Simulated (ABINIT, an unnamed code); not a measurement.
# BiTeI (P3m1): one start, several treatments of the self-energy

How much does the gap of BiTeI (P3m1) depend on the approximation to the self-energy?

Method: LDA and many-body steps on it, plane waves, in ABINIT 10.8.3.

**What was measured.**

- Gap 0.38 eV: onset of interband transitions in optical conductivity (n-type crystal, Fermi level in conduction band); infrared reflectance, Kramers-Kronig; bulk crystal (single crystal, n-type about 5e19 cm-3) (“Temperature dependent infrared spectroscopy of the Rashba spin-splitting semiconductor BiTeI”, 2012, arxiv:1209.1656).

## (1) The starting structure

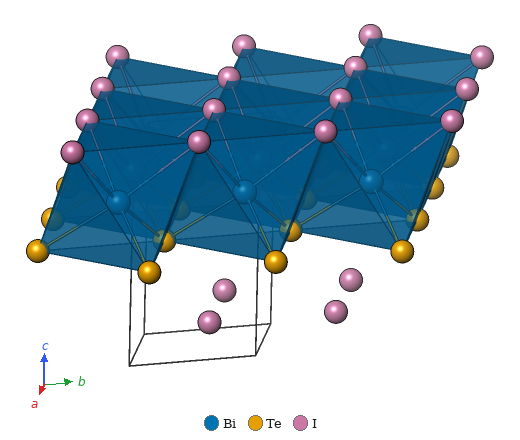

The cell as given, slightly off an axis (bismuth blue, tellurium orange, iodine pink). 2×2×1 cells are drawn. Bonds to atoms that aren't drawn are left out. Some periodic images of atoms are drawn too.

 The runs that relaxed it are not among those shown. Spin-orbit coupling is left out unless a step names it.

## (2) Empty states on the mesh, 3×3×2 mesh, 648 bands

This step: ABINIT 10.8.3; DFT, LDA, plane waves, norm-conserving pseudopotentials.

The sums over transitions need many empty states on a uniform mesh; this step solves for them.

run.abi

```
acell 3*1.0 Angstrom
rprim 
  4.339000001720 -0.000000000399 0.000000000000
  -2.169500000514 3.757684228710 0.000000000000
  0.000000000000 0.000000000000 6.854000000000
ntypat 3
znucl 83 52 53
natom 3
typat 1 2 3
xred 
  -0.000000000000 -0.000000000000 0.921045105949
  0.666666666667 0.333333333333 0.674954292903
  0.333333333333 0.666666666667 0.223300591148
pp_dirpath "pseudos"
pseudos "Bi.upf, Te.upf, I.upf"
ecut 39
ngkpt 3 3 2
nshiftk 1
shiftk 0 0 0
kptopt 1
chksymbreak 0
iscf -2
irdden 1
istwfk *1
nband 648
nbdbuf 58
tolwfr 1e-09
nstep 60
prtvol 0
indata_prefix "in"
outdata_prefix "out"
tmpdata_prefix "tmp"
```

Launch:

```bash
$ OMP_NUM_THREADS=1 mpirun -n 6 abinit run.abi > log
```

Numbers of over 12 decimals in the logs are rounded to 6 here.

What it wrote:

```text
.Version 10.8.3 of ABINIT. v10.8.2 released Aug 2026.

 Symmetries : space group P3 m 1 (#156); Bravais hP (primitive hexag.)
[... echo of the input left out ...]
== DATASET  1 ==================================================================
-   mpi_nproc: 6, omp_nthreads: 1 (-1 if OMP is not activated)

--- !DatasetInfo
iteration_state: {dtset: 1, }
dimensions: {natom: 3, nkpt: 6, mband: 648, nsppol: 1, nspinor: 1, nspden: 1, mpw: 8832, }
cutoff_energies: {ecut:  39.0, pawecutdg:  -1.0, }
[...]
6.35526    6.36748    6.36981    6.36993    6.38809    6.38843    6.41678    6.41877
   6.42567    6.44428    6.45314    6.45466    6.46275    6.47541    6.48335    6.49441
 prteigrs : prtvol=0 or 1, do not print more k-points.

== END DATASET(S) ==============================================================
================================================================================

 -outvars: echo values of variables after computation  --------
            nband         648
             nkpt           6
          spgroup         156
 [... the other variables as echoed above ...]

 Calculation completed.
```

Elapsed: 21 min, on 6 MPI ranks of Arm Neoverse N1, shared host; peak memory 1.3 GiB; 2.1 h of CPU time.

Numbers from this step:

```
gap                                                           : 1.113 eV
k of the valence top                                          : 0, 0, 0.5
k of the conduction bottom                                    : 0, 0, 0.5
least direct gap                                              : 1.113 eV
k points computed                                             : 6
lowest point of the top converged band, above the valence top : 158.4546 eV
```

On this mesh the gap is 1.113 eV.

The density comes from a self-consistent run that is not shown.

## (3) Screening, 3×3×2 mesh, 259 bands, screening to 176.9 eV

The RPA dielectric matrix is built and inverted for each q.

This step: RPA screening on LDA, plane waves, norm-conserving pseudopotentials.

run.abi, as its differences from that of step 2:

```diff
@@ -21,10 +21,11 @@
 chksymbreak 0
-iscf -2
-irdden 1
 istwfk *1
-nband 648
-nbdbuf 58
-tolwfr 1e-09
-nstep 60
-prtvol 0
+occopt 1
+irdwfk 1
+optdriver 3
+nband 259
+ecuteps 6.5
+inclvkb 2
+awtr 1
+symchi 1
 indata_prefix "in"
```

Launch:

```bash
$ OMP_NUM_THREADS=1 mpirun -n 8 abinit run.abi > log
```

What it wrote:

```text
.Version 10.8.3 of ABINIT. v10.8.2 released Aug 2026.

 Symmetries : space group P3 m 1 (#156); Bravais hP (primitive hexag.)
[... echo of the input left out ...]
== DATASET  1 ==================================================================
-   mpi_nproc: 8, omp_nthreads: 1 (-1 if OMP is not activated)

--- !DatasetInfo
iteration_state: {dtset: 1, }
dimensions: {natom: 3, nkpt: 6, mband: 259, nsppol: 1, nspinor: 1, nspden: 1, mpw: 8832, }
cutoff_energies: {ecut:  39.0, pawecutdg:  -1.0, }
electrons: {nelect:   6.40000000E+01, charge:   0.00000000E+00, occopt:   1.00000000E+00, tsmear:   1.00000000E-02, }

 SCREENING: Calculation of the susceptibility and dielectric matrices

 Based on a program developped by R.W. Godby, V. Olevano, G. Onida, and L. Reining.
 Incorporated in ABINIT by V. Olevano, G.-M. Rignanese, and M. Torrent.
.Using double precision arithmetic ; gwpc =  8

[... cell and pseudopotentials left out ...]
--------------------------------------------------------------------------------

 ==== K-mesh for the wavefunctions ====
 Number of points in the irreducible wedge :     6
[... list of points left out ...]
 Together with  6 symmetry operations and time-reversal symmetry
 yields    18 points in the full Brillouin Zone.

 ==== Q-mesh for the screening function ====
 Number of points in the irreducible wedge :     6
[... list of points left out ...]
 Together with  6 symmetry operations and time-reversal symmetry
 yields    18 points in the full Brillouin Zone.

 setmesh: FFT mesh size selected  =    30x   30x   54
          total number of points  =        48600

 vcoul_init : cutoff-mode = AUXILIARY_FUNCTION
 q-points for optical limit:   1
     1)      0.000010    0.000020    0.000030

- screening: taking advantage of time-reversal symmetry
- Maximum band index for partially occupied states nbvw = 32
- Remaining bands to be divided among processors   nbcw = 227
- Number of bands treated by each node ~28

 Number of electrons calculated from density =   64.0000; Expected =   64.0000
 average of density, n =  0.084865
 r_s =    1.4117
 omega_plasma =   28.1009 [eV]

 calculating chi0 at frequencies [eV] :
  1    0.000000E+00    0.000000E+00
  2    0.000000E+00    2.810090E+01

--------------------------------------------------------------------------------
  q-point number  1        q = ( 0.000000, 0.000000, 0.000000) [r.l.u.]
--------------------------------------------------------------------------------
[... chi0 elements left out ...]
 For q-point:  0.000010 0.000020 0.000030
  dielectric constant =  15.6671
  dielectric constant without local fields =  18.9064

  Average fulfillment of the sum rule on Im[epsilon] for q-point    1 :     77.42  [%]
[... wings left out ...]
  q-point number  2        q = ( 0.333333, 0.000000, 0.000000) [r.l.u.]
--------------------------------------------------------------------------------
[... chi0 elements left out ...]
  Average fulfillment of the sum rule on Im[epsilon] for q-point    2 :     82.29  [%]

 [... 4 further q-points ...]
```

Run time: 5.7 min. Hardware: 8 MPI ranks; peak memory 3.4 GiB; 45 min of CPU time.

This step gave:

```
ε∞ with local fields, on this mesh, along the program's q direction : 15.67
the same without local fields                                       : 18.91
plasma frequency                                                    : 28.10 eV
plane waves in the screening matrix                                 : 603
```

Local fields lower ε∞ by 17 %. On a Γ-centred mesh this coarse the value itself is usually too large, while a short band sum pulls it down.

## (4) G0W0, Godby-Needs plasmon pole

The self-energy is evaluated for the states that the input lists, and the levels follow from it, in one-shot runs by the linearised quasiparticle equation.

This step: G0W0 on LDA, plane waves, norm-conserving pseudopotentials.

run.abi, as its differences from that of step 3:

```diff
@@ -24,8 +24,17 @@
 irdwfk 1
-optdriver 3
+optdriver 4
 nband 259
+gwcalctyp 0
+ecutsigx 39
+symsigma 1
+nkptgw 2
+kptgw 
+  0.0000000000 0.0000000000 0.5000000000
+  0.0000000000 0.0000000000 0.0000000000
+bdgw 
+  30 35
+  30 35
 ecuteps 6.5
-inclvkb 2
-awtr 1
-symchi 1
+irdscr 1
+ppmodel 1
 indata_prefix "in"
```

What it wrote:

```text
.Version 10.8.3 of ABINIT. v10.8.2 released Aug 2026.

 Symmetries : space group P3 m 1 (#156); Bravais hP (primitive hexag.)
[... echo of the input left out ...]
== DATASET  1 ==================================================================
-   mpi_nproc: 8, omp_nthreads: 1 (-1 if OMP is not activated)

--- !DatasetInfo
iteration_state: {dtset: 1, }
dimensions: {natom: 3, nkpt: 6, mband: 259, nsppol: 1, nspinor: 1, nspden: 1, mpw: 8832, }
cutoff_energies: {ecut:  39.0, pawecutdg:  -1.0, }
electrons: {nelect:   6.40000000E+01, charge:   0.00000000E+00, occopt:   1.00000000E+00, tsmear:   1.00000000E-02, }

 SIGMA: Calculation of the GW corrections

 Based on a program developped by R.W. Godby, V. Olevano, G. Onida, and L. Reining.
 Incorporated in ABINIT by V. Olevano, G.-M. Rignanese, and M. Torrent.
.Using double precision arithmetic ; gwpc =  8

[... cell and pseudopotentials left out ...]
--------------------------------------------------------------------------------

 ==== K-mesh for the wavefunctions ====
 Number of points in the irreducible wedge :     6
[... list of points left out ...]
 Together with  6 symmetry operations and time-reversal symmetry
 yields    18 points in the full Brillouin Zone.

 ==== Q-mesh for screening function ====
 Number of points in the irreducible wedge :     6
[... list of points left out ...]
 Together with  6 symmetry operations and time-reversal symmetry
 yields    18 points in the full Brillouin Zone.

 vcoul_init : cutoff-mode = AUXILIARY_FUNCTION
 q-points for optical limit:   1
     1)      0.000010    0.000020    0.000030
 setmesh: FFT mesh size selected  =    40x   40x   75
          total number of points  =       120000

 Number of electrons calculated from density =   64.0000; Expected =   64.0000
 average of density, n =  0.084865
 r_s =    1.4117
 omega_plasma =   28.1009 [eV]

 === KS Band Gaps ===
  >>>> For spin  1
   Minimum direct gap =   1.1126 [eV], located at k-point      :   0.0000  0.0000  0.5000
   Fundamental gap    =   1.1126 [eV], Top of valence bands at :   0.0000  0.0000  0.5000
                                       Bottom of conduction at :   0.0000  0.0000  0.5000
 SIGMA fundamental parameters:
 PLASMON POLE MODEL  1
 number of plane-waves for SigmaX                 8785
 number of plane-waves for SigmaC and W            603
 number of plane-waves for wavefunctions          8785
 number of bands                                   259
 number of independent spin polarizations            1
 number of spinorial components                      1
 number of k-points in IBZ                           6
 number of q-points in IBZ                           6
 number of symmetry operations                       6
 number of k-points in BZ                           18
 number of q-points in BZ                           18
 number of frequencies for dSigma/dE                 9
 frequency step for dSigma/dE [eV]                0.25
 number of omega for Sigma on real axis              0
 max omega for Sigma on real axis  [eV]           0.00
 zcut for avoiding poles [eV]                     0.10

 EPSILON^-1 parameters (SCR file):
 dimension of the eps^-1 matrix on file            603
 dimension of the eps^-1 matrix used               603
 number of plane-waves for wavefunctions          8785
 number of bands                                   259
 number of q-points in IBZ                           6
 number of frequencies                               2
 number of real frequencies                          1
 number of imag frequencies                          1

 matrix elements of self-energy operator (all in [eV])

 Perturbative Calculation

--- !SelfEnergy_ee
iteration_state: {dtset: 1, }
kpoint     : [   0.000,    0.000,    0.500, ]
spin       : 1
KS_gap     :    1.113
QP_gap     :    1.597
Delta_QP_KS:    0.485
data: !SigmaeeData |
     Band     E0 <VxcDFT>   SigX SigC(E0)      Z dSigC/dE  Sig(E)    E-E0       E
       30   4.036 -13.201 -15.295   1.469   0.789  -0.268 -13.694  -0.493   3.543
       31   4.036 -13.201 -15.295   1.469   0.789  -0.268 -13.694  -0.493   3.543
       32   4.650 -13.117 -14.061   0.723   0.793  -0.261 -13.293  -0.176   4.474
       33   5.763 -11.988  -8.336  -3.267   0.804  -0.244 -11.679   0.309   6.072
       34   6.473 -12.278  -8.579  -3.233   0.799  -0.252 -11.906   0.372   6.845
       35   6.473 -12.278  -8.579  -3.233   0.799  -0.252 -11.906   0.372   6.845

--- !SelfEnergy_ee
iteration_state: {dtset: 1, }
kpoint     : [   0.000,    0.000,    0.000, ]
spin       : 1
KS_gap     :    2.320
QP_gap     :    2.777
Delta_QP_KS:    0.457
data: !SigmaeeData |
     Band     E0 <VxcDFT>   SigX SigC(E0)      Z dSigC/dE  Sig(E)    E-E0       E
[...]
33   6.211 -11.991  -8.406  -3.253   0.799  -0.252 -11.725   0.266   6.477
       34   6.761 -12.608  -8.877  -3.281   0.797  -0.255 -12.250   0.359   7.120
       35   6.761 -12.608  -8.877  -3.281   0.797  -0.255 -12.250   0.359   7.120

== END DATASET(S) ==============================================================
================================================================================

 -outvars: echo values of variables after computation  --------
           etotal      0.0000000000E+00
            nband         259
             nkpt           6
          spgroup         156
 [... the other variables as echoed above ...]

 Calculation completed.
```

Run time: 98 s. Hardware: 8 MPI ranks; peak memory 3.2 GiB; 13 min of CPU time.

This step gave:

| Property | Result |
| --- | --- |
| G0W0 gap on the points computed | 1.598 eV |
| starting gap on the mesh | 1.113 eV |
| k of the valence top | 0, 0, 0.5 |
| k of the conduction bottom | 0, 0, 0.5 |
| Z at the valence top | 0.793 |
| Z at the conduction bottom | 0.804 |
| least direct G0W0 gap on the computed points | 1.598 eV |

The gap on the mesh goes from 1.11 eV to 1.60 eV, a correction of +0.49 eV.

## (5) G0W0, Engel-Farid plasmon pole

run.abi, as its differences from that of step 4:

```diff
@@ -38,3 +38,3 @@
 irdscr 1
-ppmodel 1
+ppmodel 4
 indata_prefix "in"
```

What it wrote:

```text
.Version 10.8.3 of ABINIT. v10.8.2 released Aug 2026.

 Symmetries : space group P3 m 1 (#156); Bravais hP (primitive hexag.)
[... echo of the input left out ...]
== DATASET  1 ==================================================================
-   mpi_nproc: 8, omp_nthreads: 1 (-1 if OMP is not activated)

--- !DatasetInfo
iteration_state: {dtset: 1, }
dimensions: {natom: 3, nkpt: 6, mband: 259, nsppol: 1, nspinor: 1, nspden: 1, mpw: 8832, }
cutoff_energies: {ecut:  39.0, pawecutdg:  -1.0, }
electrons: {nelect:   6.40000000E+01, charge:   0.00000000E+00, occopt:   1.00000000E+00, tsmear:   1.00000000E-02, }

 SIGMA: Calculation of the GW corrections

 Based on a program developped by R.W. Godby, V. Olevano, G. Onida, and L. Reining.
 Incorporated in ABINIT by V. Olevano, G.-M. Rignanese, and M. Torrent.
.Using double precision arithmetic ; gwpc =  8

[... cell and pseudopotentials left out ...]
--------------------------------------------------------------------------------

 ==== K-mesh for the wavefunctions ====
 Number of points in the irreducible wedge :     6
[... list of points left out ...]
 Together with  6 symmetry operations and time-reversal symmetry
 yields    18 points in the full Brillouin Zone.

 ==== Q-mesh for screening function ====
 Number of points in the irreducible wedge :     6
[... list of points left out ...]
 Together with  6 symmetry operations and time-reversal symmetry
 yields    18 points in the full Brillouin Zone.

 vcoul_init : cutoff-mode = AUXILIARY_FUNCTION
 q-points for optical limit:   1
     1)      0.000010    0.000020    0.000030
 setmesh: FFT mesh size selected  =    40x   40x   75
          total number of points  =       120000

 Number of electrons calculated from density =   64.0000; Expected =   64.0000
[...]
number of omega for Sigma on real axis              0
 max omega for Sigma on real axis  [eV]           0.00
 zcut for avoiding poles [eV]                     0.10

 EPSILON^-1 parameters (SCR file):
 dimension of the eps^-1 matrix on file            603
 dimension of the eps^-1 matrix used               603
 number of plane-waves for wavefunctions          8785
 number of bands                                   259
 number of q-points in IBZ                           6
 number of frequencies                               2
 number of real frequencies                          1
 number of imag frequencies                          1

 matrix elements of self-energy operator (all in [eV])

 Perturbative Calculation

--- !SelfEnergy_ee
iteration_state: {dtset: 1, }
kpoint     : [   0.000,    0.000,    0.500, ]
spin       : 1
KS_gap     :    1.113
QP_gap     :    1.624
Delta_QP_KS:    0.512
data: !SigmaeeData |
     Band     E0 <VxcDFT>   SigX SigC(E0)      Z dSigC/dE  Sig(E)    E-E0       E
       30   4.036 -13.201 -15.295   1.298   0.786  -0.273 -13.827  -0.626   3.410
       31   4.036 -13.201 -15.295   1.298   0.786  -0.273 -13.827  -0.626   3.410
       32   4.650 -13.117 -14.061   0.512   0.792  -0.262 -13.460  -0.343   4.307
[...]
--- !SelfEnergy_ee
iteration_state: {dtset: 1, }
kpoint     : [   0.000,    0.000,    0.000, ]
spin       : 1
KS_gap     :    2.320
QP_gap     :    2.779
Delta_QP_KS:    0.459
data: !SigmaeeData |
     Band     E0 <VxcDFT>   SigX SigC(E0)      Z dSigC/dE  Sig(E)    E-E0       E
[...]
34   6.761 -12.608  -8.877  -3.429   0.796  -0.256 -12.367   0.241   7.002
       35   6.761 -12.608  -8.877  -3.429   0.796  -0.256 -12.367   0.241   7.002

== END DATASET(S) ==============================================================
================================================================================

 -outvars: echo values of variables after computation  --------
           etotal      0.0000000000E+00
            nband         259
             nkpt           6
          spgroup         156
 [... the other variables as echoed above ...]

 Calculation completed.
```

Run time: 39 s. Hardware: 8 MPI ranks; peak memory 2.7 GiB; 5.2 min of CPU time.

This step gave:

```
G0W0 gap on the points computed              : 1.624 eV
starting gap on the mesh                     : 1.113 eV
k of the valence top                         : 0, 0, 0.5
k of the conduction bottom                   : 0, 0, 0.5
Z at the valence top                         : 0.792
Z at the conduction bottom                   : 0.805
least direct G0W0 gap on the computed points : 1.624 eV
```

Against G0W0 in ABINIT (3×3×2 mesh, 259 bands, screening to 176.9 eV, Godby-Needs plasmon pole), the gap moves by +0.026 eV.

(Continued in part 2 of 2.)

[Paths, hosts, dates, memory and timing lines, banners, echoed tables and standing remarks are left out of the program output.]

[Logs are printed without paths, hosts, clocks, repeated set-up lines and the standing remarks that a program may print on its own settings, such as how far it seeks lower states.]

[Runs of the session that timed out or met a known fault of the program may be left out.]

[Hosts, paths, dates, database ids (printed as entryN), source tags and the programs' standing remarks are cut or masked in the printed files.]

[G0W0 gaps are taken among the corrected bands and points alone; a level outside them can change the order at an edge.]

[Where the unnamed code stands beside ABINIT at settings called matched, ABINIT's density can come from a denser mesh and the files from another edition; pairs whose starting gaps differed by over 0.03 eV were left out, so agreement reads better than it is.]
